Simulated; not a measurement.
# NH₂S+ (singlet): correlated methods under varied settings

What do other methods and options give for NH₂S+ (singlet) at this geometry, and how long do they take?

The runs use an electronic-structure code, Gaussian basis; the settings change from run to run.

17 further runs of the same task are left out: 6 that didn't finish, 11 set aside as unsound or not needed.

### Step 1. The system

The geometry is a PBE0/def2-TZVP stationary point (not a proven minimum) of the parent state, kept for this charge and spin.

4 atoms, charge 1, spin multiplicity 1.

Atoms are counted from 1 here; the program's logs count them from 0.

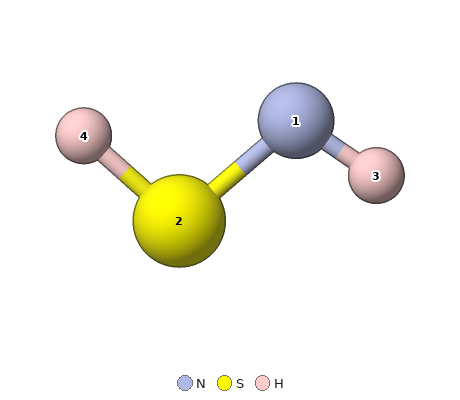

The structure; nitrogen light blue, sulfur yellow, hydrogen pink; atoms are numbered from 1 in the order of the file.

### Step 2. CCSDT(Q) on RHF/cc-pVDZ

Contents of in.yaml:

```yaml
crystal:
  periodic: [false, false, false]
  atoms:
    - {symbol: N, position_ang: [0.000000, -0.187817, 1.099702]}
    - {symbol: S, position_ang: [0.000000, 0.096160, -0.500007]}
    - {symbol: H, position_ang: [0.000000, 0.740397, 1.531227]}
    - {symbol: H, position_ang: [0.000000, -1.189495, -0.906663]}
basis:
  gaussian: {orbitals: cc-pVDZ}
total_charge: 1
magnetization: {spin_polarized: false}
correlation: {method: ccsdt_q, electrons: valence}
scf: {lower_state_search: off}
```

Launch:

```sh
$ dft run in.yaml --threads 1 --pin off --events-out ev --progress --plain --max-ram 2393MiB
```

The log of the run:

```text
Functional definition: HF
  name "HF"
  cite "Fock, Z. Phys. 61, 126 (1930) doi:10.1007/BF01340294"
  parent pbe
  exchange = exact_x
  correlation = 0
these checks for a lower state are left out or cut short: stability, starts, cluster_reference, orbital_swaps, neighbouring_geometries, increment
806 factors; integrals over basis functions are off by at most 2.3e-7 eV
mean field evaluation 1: about -12316.2126 eV, gradient 4.0e1 eV
mean field evaluation 2: about -12316.2170 eV, gradient 4.0e1 eV
mean field evaluation 4: about -12320.2173 eV, gradient 3.1e0 eV
mean field evaluation 8: about -12320.3335 eV, gradient 2.6e-1 eV
mean field -12320.33430178 eV, -452.7639345678 hartree, gradient 3.0e-6 eV, S^2 0.000000; 0 other end points of the search recorded, 0 dependent functions left out
6 core orbitals not correlated: weight in the atoms' cores, before any rotation towards them, 1.000 or more for the frozen orbitals, at most 0.000 for the correlated occupied ones
reference -12320.33430178 eV, -452.7639345678 hartree; 6, 6 occupied and 30, 30 virtual orbitals, 806 factors
second order -8.24710304 eV of doubles, -0.00000000 eV of singles
cycle   1  -8.43638769 eV  change   -1.9e-1 eV  update   1.2e-1
cycle   2  -8.99611446 eV  change   -5.6e-1 eV  update   6.6e-2
cycle   3  -9.41850680 eV  change   -4.2e-1 eV  update   3.5e-2
cycle   4  -9.38451878 eV  change    3.4e-2 eV  update   1.3e-2
cycle   5  -9.36891813 eV  change    1.6e-2 eV  update   7.1e-3
cycle   6  -9.38042595 eV  change   -1.2e-2 eV  update   1.9e-3
cycle   7  -9.37994482 eV  change    4.8e-4 eV  update   8.3e-4
cycle   8  -9.37912573 eV  change    8.2e-4 eV  update   3.5e-4
cycle   9  -9.37937318 eV  change   -2.5e-4 eV  update   1.9e-4
cycle  10  -9.37939172 eV  change   -1.9e-5 eV  update   9.1e-5
cycle  11  -9.37937805 eV  change    1.4e-5 eV  update   4.9e-5
cycle  12  -9.37943791 eV  change   -6.0e-5 eV  update   2.6e-5
cycle  13  -9.37943744 eV  change    4.7e-7 eV  update   1.1e-5
cycle  14  -9.37943970 eV  change   -2.3e-6 eV  update   5.3e-6
cycle  15  -9.37944308 eV  change   -3.4e-6 eV  update   2.1e-6
cycle  16  -9.37944263 eV  change    4.5e-7 eV  update   1.1e-6
perturbative correction -0.04694603 eV, -0.0017252346 hartree
Total energy: -12329.76069044 eV, -453.1103479616 hartree
Checks for a lower state left out: stability, starts, cluster_reference, orbital_swaps, neighbouring_geometries, increment
```

It took 2.1 s on 1 thread of AMD EPYC 9R45, shared host.

From the report: correlation -9.4264 eV; T1 0.030; largest double amplitude 0.22.

### Step 3. MP2 on RHF/def2-SVPD

in.yaml, as its differences from that of step 2:

```diff
@@ -8,6 +8,6 @@
 basis:
-  gaussian: {orbitals: cc-pVDZ}
+  gaussian: {orbitals: def2-SVPD}
 total_charge: 1
 magnetization: {spin_polarized: false}
-correlation: {method: ccsdt_q, electrons: valence}
-scf: {lower_state_search: off}
+correlation: {method: mp2, electrons: outside_noble_gas}
+output: {forces: true}
```

Launched as before.

The log of the run:

```text
Functional definition: HF
  name "HF"
  cite "Fock, Z. Phys. 61, 126 (1930) doi:10.1007/BF01340294"
  parent pbe
  exchange = exact_x
  correlation = 0
599 factors; integrals over basis functions are off by at most 1.3e-3 eV
mean field evaluation 1: about -12311.5149 eV, gradient 4.0e1 eV
mean field evaluation 2: about -12311.5186 eV, gradient 4.0e1 eV
mean field evaluation 4: about -12315.5892 eV, gradient 3.2e0 eV
mean field evaluation 8: about -12315.7054 eV, gradient 2.8e-1 eV
mean field -12315.70639620 eV, -452.5938621749 hartree, gradient 1.5e-6 eV, S^2 0.000000; 0 other end points of the search recorded, 0 dependent functions left out; unrestricted orbitals would lower it
mean field evaluation 16: about -12316.0114 eV, gradient 2.3e0 eV
6 core orbitals not correlated: weight in the atoms' cores, before any rotation towards them, 1.000 or more for the frozen orbitals, at most 0.000 for the correlated occupied ones
reference -12315.70639620 eV, -452.5938621749 hartree; 6, 6 occupied and 51, 51 virtual orbitals, 599 factors
second order -8.57943577 eV of doubles, -0.00000000 eV of singles
the calculation of the forces begins
Total energy: -12324.28583197 eV, -452.9091506240 hartree
Atom 0 at     0.000000    -0.187817     1.099702 Å, force    -0.000000    -0.134847    -3.074088 eV/Å
Atom 1 at     0.000000     0.096160    -0.500007 Å, force     0.000000    -0.078245     2.597698 eV/Å
Atom 2 at     0.000000     0.740397     1.531227 Å, force     0.000000     0.633606     0.508730 eV/Å
Atom 3 at     0.000000    -1.189495    -0.906663 Å, force    -0.000000    -0.420513    -0.032340 eV/Å
Dipole moment:     0.000000     0.112646    -0.282271 e Å
```

Run time: 0.33 s. Hardware: 1 thread of AMD EPYC 9R45, shared host.

### Step 4. CCSD(T)/def2-SVPD

in.yaml, as its differences from that of step 3:

```diff
@@ -11,3 +11,4 @@
 magnetization: {spin_polarized: false}
-correlation: {method: mp2, electrons: outside_noble_gas}
-output: {forces: true}
+hamiltonian: {xc: {name: PBE}}
+correlation: {method: ccsd_t, electrons: valence}
+scf: {lower_state_search: off}
```

Launched as before.

The log of the run:

```text
Functional definition: PBE
  name "PBE"
  cite "Perdew, Burke & Ernzerhof, Phys. Rev. Lett. 77, 3865 (1996) doi:10.1103/PhysRevLett.77.3865"
  parent pbe
  parameter kappa = 0.804
  parameter beta = 0.06672455060314922
  exchange = pbe_x(kappa = kappa, mu = beta*pi^2/3)
  correlation = pbe_c(beta = beta)
these checks for a lower state are left out or cut short: stability, starts, cluster_reference, orbital_swaps, neighbouring_geometries, increment
599 factors; integrals over basis functions are off by at most 1.3e-3 eV
mean field evaluation 1: about -12316.1366 eV, gradient 9.4e1 eV
mean field evaluation 2: about -12316.1348 eV, gradient 9.4e1 eV
mean field evaluation 4: about -12330.8589 eV, gradient 4.2e1 eV
mean field evaluation 8: about -12336.5536 eV, gradient 4.4e-1 eV
mean field evaluation 16: about -12336.5532 eV, gradient 3.3e-5 eV
mean field -12336.55322619 eV, -453.3599690462 hartree, gradient 7.5e-7 eV, S^2 0.000000; 0 other end points of the search recorded, 0 dependent functions left out
6 core orbitals not correlated: weight in the atoms' cores, before any rotation towards them, 1.000 or more for the frozen orbitals, at most 0.000 for the correlated occupied ones
reference -12315.02198657 eV, -452.5687105846 hartree; 6, 6 occupied and 51, 51 virtual orbitals, 599 factors
second order -9.45324216 eV of doubles, -0.43267701 eV of singles
cycle   1  -9.23998798 eV  change    6.3e-1 eV  update   1.1e-1
cycle   2  -9.68424196 eV  change   -4.4e-1 eV  update   4.6e-2
cycle   3  -9.80769927 eV  change   -1.2e-1 eV  update   1.6e-2
cycle   4  -9.81434848 eV  change   -6.6e-3 eV  update   5.1e-3
cycle   5  -9.81787044 eV  change   -3.5e-3 eV  update   2.4e-3
cycle   6  -9.81693980 eV  change    9.3e-4 eV  update   6.7e-4
cycle   7  -9.81650286 eV  change    4.4e-4 eV  update   3.0e-4
cycle   8  -9.81653451 eV  change   -3.2e-5 eV  update   1.0e-4
cycle   9  -9.81646804 eV  change    6.6e-5 eV  update   3.3e-5
cycle  10  -9.81644366 eV  change    2.4e-5 eV  update   1.1e-5
cycle  11  -9.81645267 eV  change   -9.0e-6 eV  update   4.7e-6
perturbative correction -0.50382706 eV, -0.0185153031 hartree
Total energy: -12325.34226630 eV, -452.9479738694 hartree
Checks for a lower state left out: stability, starts, cluster_reference, orbital_swaps, neighbouring_geometries, increment
```

It took 0.48 s on 1 thread of AMD EPYC 9R45, shared host.

From the report: correlation -10.3203 eV; T1 0.013; largest double amplitude 0.18. The orbitals are Kohn-Sham ones, so correlation energy and T1 don't compare with those on Hartree-Fock orbitals.

### Step 5. CCSDT(Q)/cc-pVDZ

in.yaml, as its differences from that of step 4:

```diff
@@ -8,3 +8,3 @@
 basis:
-  gaussian: {orbitals: def2-SVPD}
+  gaussian: {orbitals: cc-pVDZ}
 total_charge: 1
@@ -12,3 +12,4 @@
 hamiltonian: {xc: {name: PBE}}
-correlation: {method: ccsd_t, electrons: valence}
+correlation: {method: ccsdt_q, electrons: valence}
+accuracy: high
 scf: {lower_state_search: off}
```

The command is unchanged.

The log of the run:

```text
Functional definition: PBE
  name "PBE"
  cite "Perdew, Burke & Ernzerhof, Phys. Rev. Lett. 77, 3865 (1996) doi:10.1103/PhysRevLett.77.3865"
  parent pbe
  parameter kappa = 0.804
  parameter beta = 0.06672455060314922
  exchange = pbe_x(kappa = kappa, mu = beta*pi^2/3)
  correlation = pbe_c(beta = beta)
these checks for a lower state are left out or cut short: stability, starts, cluster_reference, orbital_swaps, neighbouring_geometries, increment
904 factors; integrals over basis functions are off by at most 4.0e-9 eV
mean field evaluation 1: about -12320.6587 eV, gradient 9.4e1 eV
mean field evaluation 2: about -12320.6516 eV, gradient 9.4e1 eV
mean field evaluation 4: about -12334.9403 eV, gradient 4.4e1 eV
mean field evaluation 8: about -12341.0636 eV, gradient 6.4e-1 eV
mean field evaluation 16: about -12341.0622 eV, gradient 2.0e-5 eV
mean field -12341.06215522 eV, -453.5256691318 hartree, gradient 9.1e-9 eV, S^2 0.000000; 0 other end points of the search recorded, 0 dependent functions left out
6 core orbitals not correlated: weight in the atoms' cores, before any rotation towards them, 1.000 or more for the frozen orbitals, at most 0.000 for the correlated occupied ones
reference -12319.69266986 eV, -452.7403550296 hartree; 6, 6 occupied and 30, 30 virtual orbitals, 904 factors
second order -9.07499137 eV of doubles, -0.40114370 eV of singles
cycle   1  -8.91078559 eV  change    5.6e-1 eV  update   1.3e-1
cycle   2  -9.53707522 eV  change   -6.3e-1 eV  update   8.0e-2
cycle   3  -9.92261498 eV  change   -3.9e-1 eV  update   2.6e-2
cycle   4  -9.92106022 eV  change    1.6e-3 eV  update   9.8e-3
cycle   5  -9.91053262 eV  change    1.1e-2 eV  update   5.4e-3
cycle   6  -9.91996840 eV  change   -9.4e-3 eV  update   1.7e-3
cycle   7  -9.92150316 eV  change   -1.5e-3 eV  update   8.4e-4
cycle   8  -9.92045516 eV  change    1.0e-3 eV  update   3.6e-4
cycle   9  -9.92017400 eV  change    2.8e-4 eV  update   1.9e-4
cycle  10  -9.92017003 eV  change    4.0e-6 eV  update   9.4e-5
cycle  11  -9.92016683 eV  change    3.2e-6 eV  update   5.2e-5
cycle  12  -9.92015278 eV  change    1.4e-5 eV  update   2.5e-5
cycle  13  -9.92017491 eV  change   -2.2e-5 eV  update   1.4e-5
cycle  14  -9.92018549 eV  change   -1.1e-5 eV  update   5.2e-6
cycle  15  -9.92018499 eV  change    4.9e-7 eV  update   2.2e-6
cycle  16  -9.92018793 eV  change   -2.9e-6 eV  update   9.5e-7
cycle  17  -9.92018827 eV  change   -3.4e-7 eV  update   3.7e-7
cycle  18  -9.92018767 eV  change    6.0e-7 eV  update   2.0e-7
cycle  19  -9.92018767 eV  change   -2.1e-9 eV  update   1.1e-7
cycle  20  -9.92018753 eV  change    1.4e-7 eV  update   6.1e-8
cycle  21  -9.92018756 eV  change   -3.6e-8 eV  update   4.3e-8
cycle  22  -9.92018742 eV  change    1.5e-7 eV  update   4.3e-8
cycle  23  -9.92018743 eV  change   -9.7e-9 eV  update   1.5e-8
cycle  24  -9.92018739 eV  change    3.6e-8 eV  update   1.0e-8
cycle  25  -9.92018739 eV  change   -4.8e-9 eV  update   4.8e-9
cycle  26  -9.92018739 eV  change    7.3e-9 eV  update   3.6e-9
cycle  27  -9.92018738 eV  change    5.6e-9 eV  update   2.2e-9
cycle  28  -9.92018737 eV  change    6.3e-9 eV  update   1.2e-9
cycle  29  -9.92018737 eV  change    2.4e-9 eV  update  3.9e-10
cycle  30  -9.92018737 eV  change  -8.7e-10 eV  update  2.1e-10
perturbative correction -0.05782489 eV, -0.0021250256 hartree
Total energy: -12329.67068212 eV, -453.1070402171 hartree
Checks for a lower state left out: stability, starts, cluster_reference, orbital_swaps, neighbouring_geometries, increment
```

It took 4.6 s on 1 thread of AMD EPYC 9R45, shared host; peak memory 0.31 GiB.

From the report: correlation -9.9780 eV; T1 0.013; largest double amplitude 0.21. The orbitals are Kohn-Sham ones, so correlation energy and T1 don't compare with those on Hartree-Fock orbitals.

### Step 6. CCSDT(Q) on RHF/def2-SVP

in.yaml, as its differences from that of step 5:

```diff
@@ -8,8 +8,6 @@
 basis:
-  gaussian: {orbitals: cc-pVDZ}
+  gaussian: {orbitals: def2-SVP}
 total_charge: 1
 magnetization: {spin_polarized: false}
-hamiltonian: {xc: {name: PBE}}
-correlation: {method: ccsdt_q, electrons: valence}
+correlation: {method: ccsdt_q, electrons: outside_noble_gas, diis_vectors: 1}
 accuracy: high
-scf: {lower_state_search: off}
```

Launched as before.

The log of the run:

```text
Functional definition: HF
  name "HF"
  cite "Fock, Z. Phys. 61, 126 (1930) doi:10.1007/BF01340294"
  parent pbe
  exchange = exact_x
  correlation = 0
860 factors; integrals over basis functions are off by at most 3.8e-9 eV
mean field evaluation 1: about -12310.9532 eV, gradient 4.1e1 eV
mean field evaluation 2: about -12310.9570 eV, gradient 4.1e1 eV
mean field evaluation 4: about -12315.2816 eV, gradient 3.2e0 eV
mean field evaluation 8: about -12315.4054 eV, gradient 2.4e-1 eV
mean field evaluation 16: about -12311.4906 eV, gradient 4.1e1 eV
mean field -12315.40608885 eV, -452.5828260834 hartree, gradient 1.9e-8 eV, S^2 0.000000; 0 other end points of the search recorded, 0 dependent functions left out; unrestricted orbitals would lower it
mean field evaluation 32: about -12315.8362 eV, gradient 8.7e-2 eV
6 core orbitals not correlated: weight in the atoms' cores, before any rotation towards them, 1.000 or more for the frozen orbitals, at most 0.000 for the correlated occupied ones
reference -12315.40608885 eV, -452.5828260834 hartree; 6, 6 occupied and 30, 30 virtual orbitals, 860 factors
second order -8.25165523 eV of doubles, -0.00000000 eV of singles
cycle   1  -8.43146162 eV  change   -1.8e-1 eV  update   1.3e-1
cycle   2  -8.99986660 eV  change   -5.7e-1 eV  update   6.7e-2
cycle   3  -9.17076497 eV  change   -1.7e-1 eV  update   3.5e-2
cycle   4  -9.34238765 eV  change   -1.7e-1 eV  update   2.1e-2
cycle   5  -9.34666930 eV  change   -4.3e-3 eV  update   1.3e-2
cycle   6  -9.36641884 eV  change   -2.0e-2 eV  update   7.1e-3
cycle   7  -9.36929602 eV  change   -2.9e-3 eV  update   5.1e-3
cycle   8  -9.38120594 eV  change   -1.2e-2 eV  update   3.3e-3
cycle   9  -9.38356304 eV  change   -2.4e-3 eV  update   2.0e-3
cycle  10  -9.38593382 eV  change   -2.4e-3 eV  update   1.1e-3
cycle  11  -9.38635734 eV  change   -4.2e-4 eV  update   6.8e-4
cycle  12  -9.38762266 eV  change   -1.3e-3 eV  update   4.1e-4
cycle  13  -9.38807631 eV  change   -4.5e-4 eV  update   2.3e-4
cycle  14  -9.38820819 eV  change   -1.3e-4 eV  update   1.1e-4
cycle  15  -9.38823738 eV  change   -2.9e-5 eV  update   7.0e-5
cycle  16  -9.38832362 eV  change   -8.6e-5 eV  update   4.4e-5
cycle  17  -9.38835144 eV  change   -2.8e-5 eV  update   2.8e-5
cycle  18  -9.38836819 eV  change   -1.7e-5 eV  update   1.5e-5
cycle  19  -9.38836130 eV  change    6.9e-6 eV  update   1.0e-5
cycle  20  -9.38836457 eV  change   -3.3e-6 eV  update   7.3e-6
cycle  21  -9.38835865 eV  change    5.9e-6 eV  update   5.3e-6
cycle  22  -9.38836431 eV  change   -5.7e-6 eV  update   3.2e-6
cycle  23  -9.38836179 eV  change    2.5e-6 eV  update   2.2e-6
cycle  24  -9.38836264 eV  change   -8.5e-7 eV  update   1.6e-6
cycle  25  -9.38836146 eV  change    1.2e-6 eV  update   1.2e-6
cycle  26  -9.38836295 eV  change   -1.5e-6 eV  update   7.7e-7
cycle  27  -9.38836225 eV  change    7.0e-7 eV  update   5.3e-7
cycle  28  -9.38836236 eV  change   -1.1e-7 eV  update   3.9e-7
cycle  29  -9.38836210 eV  change    2.6e-7 eV  update   3.0e-7
cycle  30  -9.38836246 eV  change   -3.6e-7 eV  update   1.9e-7
cycle  31  -9.38836235 eV  change    1.1e-7 eV  update   1.2e-7
cycle  32  -9.38836240 eV  change   -5.2e-8 eV  update   8.5e-8
cycle  33  -9.38836241 eV  change   -1.3e-8 eV  update   6.4e-8
cycle  34  -9.38836237 eV  change    4.5e-8 eV  update   6.2e-8
cycle  35  -9.38836238 eV  change   -1.2e-8 eV  update   3.7e-8
cycle  36  -9.38836236 eV  change    1.7e-8 eV  update   2.5e-8
cycle  37  -9.38836238 eV  change   -1.5e-8 eV  update   1.6e-8
cycle  38  -9.38836237 eV  change    3.1e-9 eV  update   1.1e-8
cycle  39  -9.38836238 eV  change   -1.6e-9 eV  update   8.4e-9
cycle  40  -9.38836238 eV  change   -1.2e-9 eV  update   6.6e-9
cycle  41  -9.38836238 eV  change  -2.5e-10 eV  update   4.5e-9
cycle  42  -9.38836238 eV  change  -6.9e-10 eV  update   3.3e-9
cycle  43  -9.38836238 eV  change   6.9e-11 eV  update   2.4e-9
cycle  44  -9.38836238 eV  change  -7.3e-10 eV  update   1.9e-9
cycle  45  -9.38836238 eV  change   3.0e-10 eV  update   1.4e-9
perturbative correction -0.04596683 eV, -0.0016892498 hartree
Total energy: -12324.84041806 eV, -452.9295312869 hartree
```

Run time: 4.7 s. Hardware: 1 thread of AMD EPYC 9R45, shared host; peak memory 0.26 GiB.

From the report: correlation -9.4343 eV; T1 0.030; largest double amplitude 0.22.

### Step 7. The runs in one table

Where basis and cores are those of an earlier RCCSDT(Q)/cc-pVDZ run (-12329.7607 eV), and the state is the same kind, the miss against it is given.

```csv
level,correlated,functions,energy (eV),from RCCSDT(Q) (meV),time
CCSDT(Q) on RHF/cc-pVDZ,valence,42,-12329.7607,0.0,2.1 s
MP2 on RHF/def2-SVPD,outside noble gas,63,-12324.2858,,0.33 s
CCSD(T)/def2-SVPD (on PBE orbitals),valence,63,-12325.3423,,0.48 s
CCSDT(Q)/cc-pVDZ (on PBE orbitals),valence,42,-12329.6707,90.0,4.6 s
CCSDT(Q) on RHF/def2-SVP,outside noble gas,42,-12324.8404,,4.7 s
```

### Step 8. Results

```
quantity                            value
    runs                                5
quickest     MP2 on RHF/def2-SVPD, 0.33 s
 slowest  CCSDT(Q) on RHF/def2-SVP, 4.7 s
```

Total energies in different bases, with other cores or another treatment of relativity can't be set against each other. CCSDT(Q) on RHF/def2-SVP took 14 times as long as MP2 on RHF/def2-SVPD; the jobs differ in more than the method. Among the correlated runs with a miss given, it spans +0 to +90 meV. Cores frozen from Kohn-Sham orbitals shift the total energy.
